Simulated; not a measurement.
# Run report: BiRh, band-structure calculation

The run: band-structure calculation of BiRh (P6₃/mmc, 4 atoms in the cell). Method and program: DFT r2SCAN, scalar-relativistic, plane waves, PAW, no spin polarisation.

The structure derives from an entry of the Crystallography Open Database. Figures and captions count atoms from 1; the log counts them from 0 in places.

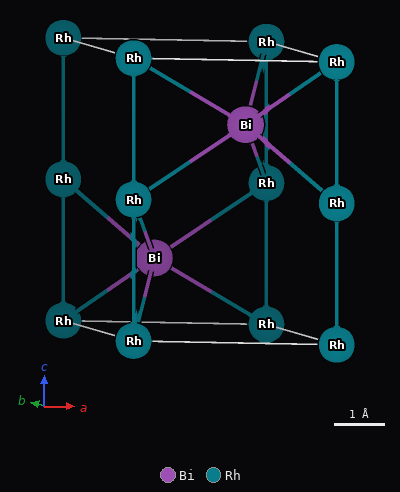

**Figure 1.** The structure as given in the input (ball-and-stick view of the cell of the calculation, seen at an oblique angle). An atom can appear more than once, as a periodic image.

Input file:
```yaml
crystal:
  lattice:
    - [4.1298734161, 0.0, 0.0]
    - [-2.064936708, 3.5765752928, 0.0]
    - [0.0, 0.0, 5.6913180843]
  atoms:
    - { symbol: Bi, position: [0.3333333333, 0.6666666667, 0.25] }
    - { symbol: Bi, position: [0.6666666667, 0.3333333333, 0.75] }
    - { symbol: Rh, position: [0.0, 0.0, 0.0] }
    - { symbol: Rh, position: [0.0, 0.0, 0.5] }
basis:
  ecutwfc: 500
kpoints:
  mp_grid: { grid: [12, 12, 8] }
  band_path:
    path:
      - [[0.0, 0.0, 0.0], [0.5, 0.0, 0.0], [0.33333333, 0.33333333, 0.0], [0.0, 0.0, 0.0], [0.0, 0.0, 0.5], [0.5, 0.0, 0.5], [0.33333333, 0.33333333, 0.5], [0.0, 0.0, 0.5]]
      - [[0.5, 0.0, 0.5], [0.5, 0.0, 0.0]]
      - [[0.33333333, 0.33333333, 0.5], [0.33333333, 0.33333333, 0.0]]
    npoints: 14
hamiltonian:
  xc: r2scan
scf:
  occupations: { method: gaussian, width: 0.1 }
  n_extra_bands: 10
output:
  forces: true
  stress: true
  eigenvalues: true
  populations: true
  dos: { projected: true, de: 0.02, nscf_kmesh: { grid: [18, 18, 12] } }
  bader: true
  write_density: true
  write_potential: true
  elf: true
  volumetric_format: npy
```

Hardware: 2 threads of Intel Xeon @ 2.50GHz (Skylake/Cascade Lake), 189 GiB of memory available, shared host.

Launched with:
```bash
dft run input.yaml --threads 2 --pin off --max-ram 5120MiB --backend cpu --events-out ev --progress --plain --runs-dir out
```

The program's output:
```
scf.n_extra_bands = 10 over 32 filled bands (N_el = 64.0): the run solves 42 bands
Engine: dft, x86_64-unknown-linux-gnu
Pseudopotentials: kind: paw
Pseudopotential: Bi, paw, valence charge 15, recommended cutoff 500 eV (meta_gga), Bi.paw
Pseudopotential: Rh, paw, valence charge 17, recommended cutoff 500 eV (meta_gga), Rh.paw
Functional definition: r2SCAN
  parameter k0 = 0.174
  parameter k1 = 0.065
  parameter a1 = 4.9479
  exchange = r2scan_x(k0 = k0, k1 = k1, a1 = a1)
  correlation = r2scan_c
Crystal: 4 atoms, lattice volume = 84.065 Å³
Basis set: ecut = 500 eV, 2139 PW (Γ), exchange–correlation on 128×128×180 points (64 copies of the dense FFT grid, shifted against one another)
Bands: 42, of which v1, the nominal top of the filled ones, is band 32 counted from 1 (31 counted from 0)
Symmetry: 24 space group operations
Space group: P63/mmc (ITA 194), of the structure as read, at distance tolerance 4.4e-5 Å
k-points: 95 of 1152
Non-local potential: Bi, projectors of the file, l = 0: 2, l = 1: 2, l = 2: 2, l = 3: 2
Non-local potential: Rh, projectors of the file, l = 0: 3, l = 1: 2, l = 2: 2, l = 3: 1
PAW form: soft (Blöchl's): semilocal exchange-correlation on the pseudo side does not see the compensation charge
PAW frozen core: Bi, regenerated for the run's functional (the file was generated under x = pbe(κ = 0.804, μ = 0.2195149727645171), c = pbe(β = 0.06672455060314922))
PAW frozen core: Rh, regenerated for the run's functional (the file was generated under x = pbe(κ = 0.804, μ = 0.2195149727645171), c = pbe(β = 0.06672455060314922))
PAW one-centre angular grid: Bi, 590 points (default); XC on 160 Gauss nodes
PAW one-centre angular grid: Rh, 590 points (default); XC on 160 Gauss nodes
Initial density: superposition of atomic densities (neutral atoms: chi_scale 0, normalization atom), corrected by the library's trained network
Initial wavefunctions: pseudopotential atomic-orbital guess
Functional: x = r2scan, c = r2scan; τ floored in thin density (d = 2e-4 eV/Å³)
SCF iter   1: F=—  HF=-37653.394731 eV  |F-HF|=—  |Δ(HF+E_count)|=         —  Δρ=8.00e-3  dr2=4.72e-2  dr2_τ=3.09e-2  ethr=1.77e-3  ⟨swp⟩=6.2  Hψ=16260  notcnv=0  defer=125
preconditioner: auto → Kerker (q_TF=auto, 2.607 Å⁻¹)  [metal: Δε(μ)=0.035 eV  Ē_g=18.023 eV  σ=0.100 eV  W_gap=0.20  n_scr=22 (ndim 8)  ℏωp=28.1 eV  f_vac=0.008  D(μ)=2.11/eV (n_scr^D=20)]
SCF iter   2: F=—  HF=-37653.430124 eV  |F-HF|=—  |Δ(HF+E_count)|=   3.54e-2  Δρ=4.61e-3  dr2=7.71e-3  dr2_τ=1.54e-3  ethr=7.38e-5  ⟨swp⟩=2.1  Hψ=6465  notcnv=0  defer=340
SCF iter   3: F=—  HF=-37653.430644 eV  |F-HF|=—  |Δ(HF+E_count)|=   5.21e-4  Δρ=1.36e-3  dr2=1.26e-3  dr2_τ=7.03e-5  ethr=1.21e-5  ⟨swp⟩=2.8  Hψ=6185  notcnv=0  defer=340
SCF iter   4: F=—  HF=-37653.430635 eV  |F-HF|=—  |Δ(HF+E_count)|=   8.87e-6  Δρ=3.84e-4  dr2=1.55e-4  dr2_τ=4.11e-6  ethr=1.98e-6  ⟨swp⟩=2.4  Hψ=6420  notcnv=0  defer=340
SCF iter   5: F=—  HF=-37653.430662 eV  |F-HF|=—  |Δ(HF+E_count)|=   2.63e-5  Δρ=1.43e-4  dr2=2.82e-5  dr2_τ=8.32e-7  ethr=2.42e-7  ⟨swp⟩=2.5  Hψ=6104  notcnv=0  defer=340
SCF iter   6: F=—  HF=-37653.430658 eV  |F-HF|=—  |Δ(HF+E_count)|=   4.08e-6  Δρ=6.09e-5  dr2=4.10e-6  dr2_τ=2.71e-7  ethr=4.41e-8  ⟨swp⟩=2.0  Hψ=4765  notcnv=0  defer=340
SCF iter   7: F=—  HF=-37653.430658 eV  |F-HF|=—  |Δ(HF+E_count)|=   1.04e-7  Δρ=1.30e-5  dr2=1.70e-7  dr2_τ=2.27e-9  ethr=6.41e-9  ⟨swp⟩=2.3  Hψ=4816  notcnv=0  defer=340
SCF iter   8: F=-37653.430658 eV  HF=-37653.430658 eV  |F-HF|=1.65e-9  |Δ(HF+E_count)|=   3.43e-8  Δρ=2.99e-6  dr2=5.91e-9  dr2_τ=5.28e-10  ethr=1.56e-10  ⟨swp⟩=14.8  Hψ=29856  notcnv=0
SCF 1 converged in 8 iterations: F = -37653.430658 eV  dr2 = 5.91e-9
  greatest PAW one-centre occupation: 1.001 electrons in one spin orbital (limit 2), on the Rh atom at site 2 (counted from 0), in its partial waves of l = 1
NSCF: frozen V_eff on 129 k-points
NSCF: frozen V_eff on 259 k-points
SCF converged after 8 iterations
Free energy (F): -37653.430658 eV
Harris-Foulkes:  -37653.430658 eV  (|F-HF|=1.65e-9)
Internal energy: -37653.420211 eV  (E = F + TS)
E sigma→0 (E₀):  -37653.425434 eV
Entropy (-TS):   -0.010446 eV (-2.612 meV/atom)
Fermi energy:    15.852341 eV
--- Per-component energies (eV) ---
  E_band       = -461.412194
  E_kinetic    = 1758.111262
  E_local      = -6844.661822  (includes V_loc(G=0)·N_el)
  E_nonlocal   = 1842.845764
  E_hartree    = 2406.021673
  E_xc         = -713.462446
  E_vxc        = -939.036982  (∫ρ·V_xc dr)
  E_paw        = -28595.266269  (= ΣΔE_a)
  E_vpaw       = -1154.780649  (= ΣTr[D̂ρ^β])
  E_aug_tail   = 0.000747  (compensation charges beyond the density's cutoff)
  E_vtau       = 64.067307  (kinetic-family band-sum trace: ∫τ·v_τ [+ j·A + Jᵃ·Aᵃ] dr)
  E_ewald      = -7508.020296
  E_core_change = 1.011176  (= ΣΔE_core)
  E_smearing   = -0.010446  (= −TS)
  E_closure    = 0.000000  (closes the sum)
  Σ components = -37653.430658   (vs F -37653.430658, Δ=0.00e0)
--- Forces (eV/Å), atoms counted from 1 ---
  atom   1  Bi    -0.00000000    -0.00000000     0.00000000
  atom   2  Bi    -0.00000000     0.00000000     0.00000000
  atom   3  Rh     0.00000000     0.00000000    -0.00000000
  atom   4  Rh    -0.00000000    -0.00000000     0.00000000
  max |Σ_I F_I| component: 3.70e-17 eV/Å
--- Stress (GPa, compression-positive) ---
        0.004202       0.000000       0.000000
        0.000000       0.004202       0.000000
        0.000000       0.000000      -0.000062
  P = ⅓ Tr σ = 0.0028 GPa (0.028 kbar)
--- Band table (eV; the first three rows and the last of 95) ---
  k-point 0: bands = ["-64.4178", "-64.3972", "-31.7438", "-31.5504", "-31.5504", "-31.5252", "-31.5252", "-31.5012", "-7.8656", "-7.8656", "-7.8077", "-7.7979", "-7.7948", "-7.7948", "-7.7764", "-7.7764", "-7.7621", "-7.7621", "2.3431", "5.2920", "9.9353", "11.3379", "11.3379", "12.0387", "13.0284", "13.0284", "13.7677", "13.7677", "14.7846", "14.7846", "17.1435", "17.1435", "17.2120", "19.2262", "19.5904", "20.4388", "20.4388", "21.2371", "22.9689", "22.9689", "25.0779", "25.4365"]
  k-point 1: bands = ["-64.4170", "-64.3980", "-31.7347", "-31.5494", "-31.5494", "-31.5262", "-31.5262", "-31.5105", "-7.8624", "-7.8624", "-7.8072", "-7.7981", "-7.7961", "-7.7961", "-7.7764", "-7.7764", "-7.7641", "-7.7641", "2.4147", "5.0800", "10.2331", "11.4043", "11.4043", "12.1187", "13.0740", "13.0740", "13.6390", "13.6390", "14.6265", "14.6265", "16.9270", "17.3998", "17.3998", "18.5309", "19.8487", "20.3729", "20.3729", "21.8348", "23.0135", "23.0135", "24.9554", "25.2057"]
  k-point 2: bands = ["-64.4148", "-64.4002", "-31.7087", "-31.5467", "-31.5467", "-31.5371", "-31.5289", "-31.5289", "-7.8534", "-7.8534", "-7.8059", "-7.8008", "-7.8008", "-7.7989", "-7.7764", "-7.7764", "-7.7687", "-7.7687", "2.6272", "4.5785", "10.9695", "11.6004", "11.6004", "12.3305", "13.2072", "13.2072", "13.2845", "13.2845", "14.3132", "14.3132", "16.3233", "17.3449", "17.9835", "17.9835", "20.1675", "20.1675", "20.4362", "22.6756", "23.1465", "23.1465", "24.5350", "24.6791"]
  k-point 94: bands = ["-64.4074", "-64.4074", "-31.6228", "-31.6228", "-31.5415", "-31.5415", "-31.5401", "-31.5401", "-7.8409", "-7.8409", "-7.8194", "-7.8194", "-7.7698", "-7.7698", "-7.7657", "-7.7657", "-7.7594", "-7.7594", "4.5056", "4.5056", "10.8572", "10.8572", "11.7802", "11.7802", "12.5649", "12.5649", "13.7534", "13.7534", "13.7898", "13.7898", "14.8693", "14.8693", "15.1784", "15.1784", "20.8500", "20.8500", "22.9478", "22.9478", "24.2647", "24.2647", "26.1348", "26.1348"]
--- Löwdin populations: 4 sites ---
  site symbol       q [e]
     0     Bi     14.8310
     1     Bi     14.8310
     2     Rh     17.0450
     3     Rh     17.0450
  spilling = 0.003873 (of n_electrons = 64.000000)
--- Bader charges: 4 sites ---
  site symbol  charge [e]  shift [e]
     0     Bi      0.4618     0.0001
     1     Bi      0.4618     0.0001
     2     Rh     -0.4618     0.0001
     3     Rh     -0.4618     0.0001
  estimated error of the sums over rays = 4.9e-4 e
```

File bader_charges.tsv:
```
# site	symbol	x_ang	y_ang	z_ang	partial_charge_e	electrons	volume_ang3	relative_density_drop	shared_charge_e	partial_wave_shift_e
# quadrature_error_electrons = 4.9e-4
0	Bi	0.0000	2.3844	1.4228	0.46184	82.53816	23.14	-	0.46184	0.00005
1	Bi	2.0649	1.1922	4.2685	0.46182	82.53818	23.14	-	0.46182	0.00005
2	Rh	0.0000	0.0000	0.0000	-0.46183	45.46183	18.89	-	-0.46183	0.00005
3	Rh	0.0000	0.0000	2.8457	-0.46183	45.46183	18.89	-	-0.46183	0.00005
```

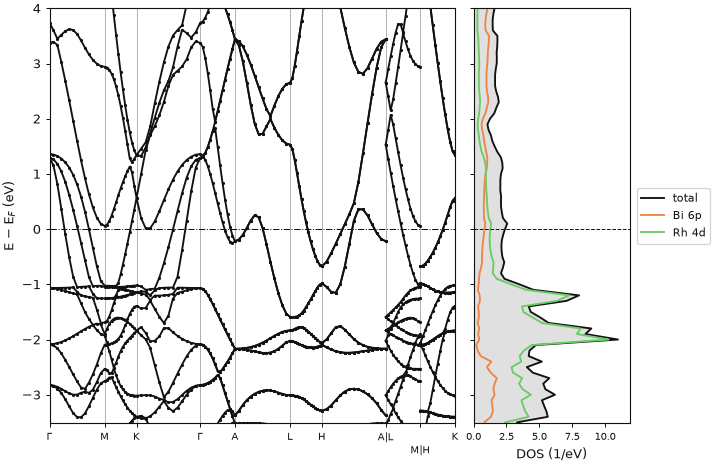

**Figure 2.** Band structure along Γ–M–K–Γ–A–L–H–A|L–M|H–K and density of states (projected on Löwdin-orthogonalised atomic shells), with energies from the Fermi level. Bands cross the Fermi level: a metal at this level of theory.

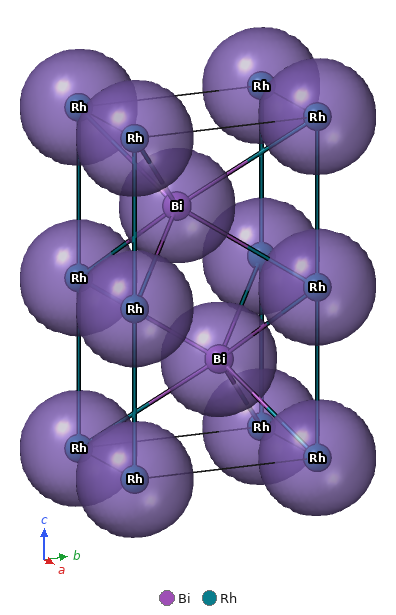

**Figure 3.** Isosurface of the valence electron density at 0.8 e/Å³ (purple), seen slightly off an axis. Sticks mark near contacts. The outline is the cell set on symmetry axes. At this value the density breaks into separate islands; it holds about 75 % of the electrons treated as valence (semicore included). It is pinched off along the Bi–Rh (2.78 Å) and Rh–Rh (2.85 Å) contacts. On the grid the lowest density along these lines, outside the cores, is 0.36 e/Å³ (Bi–Rh, 2.78 Å) and 0.28 e/Å³ (Rh–Rh, 2.85 Å). Core electrons are frozen (PAW), so the fields are smoothed inside the atomic spheres.

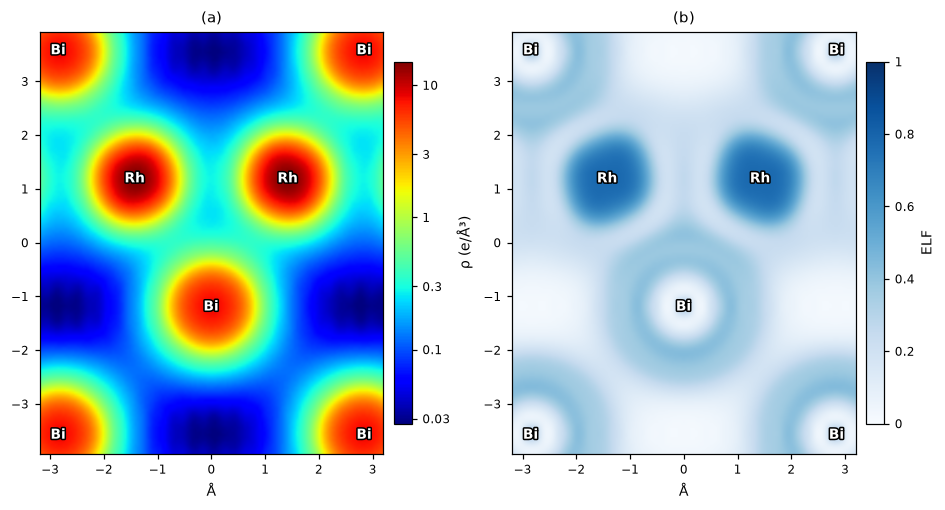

**Figure 4.** (a) valence electron density; (b) ELF on the (110) plane of the conventional cell. The section cuts through Bi and Rh sites. Bi–Rh (2.78 Å): ρ at the midpoint is about 0.36 e/Å³; the ELF is about 0.35 at the midpoint (metallic bonding. Rh–Rh (2.85 Å): ρ at the midpoint is about 0.28 e/Å³; the ELF is about 0.25 at the midpoint; no shared electron pair. Away from the nuclei the density in this plane falls to 0.03 e/Å³ at its lowest. The strong features right at Rh lie inside the PAW spheres (semicore, d or f shells) and say nothing about bonding.

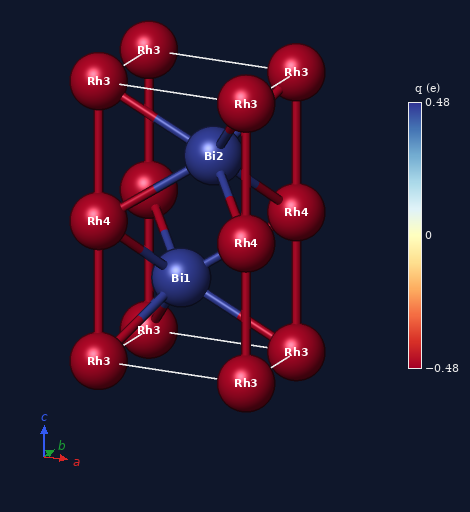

**Figure 5.** Bader charges, as the colour of each atom (ball-and-stick view of the cell of the calculation, seen slightly off an axis; atoms are numbered from 1 in the order of the input). By element: Bi +0.46 and Rh −0.46 e.

Results in brief:

- outcome: converged
- space group (tolerance 0.01 Å): P6₃/mmc (194)
- electrons treated: 64
- free energy: −37653.4307 eV
- Fermi energy: 15.852 eV
- gap on the k-point mesh: none (metallic)
- pressure: 0.00 GPa
- largest force (length of the vector): under 0.001 eV/Å
- wall time: 2 min (CPU time 4 min)
- peak memory: 1 GiB

Notes:

Spin–orbit coupling is left out, which matters for Bi.
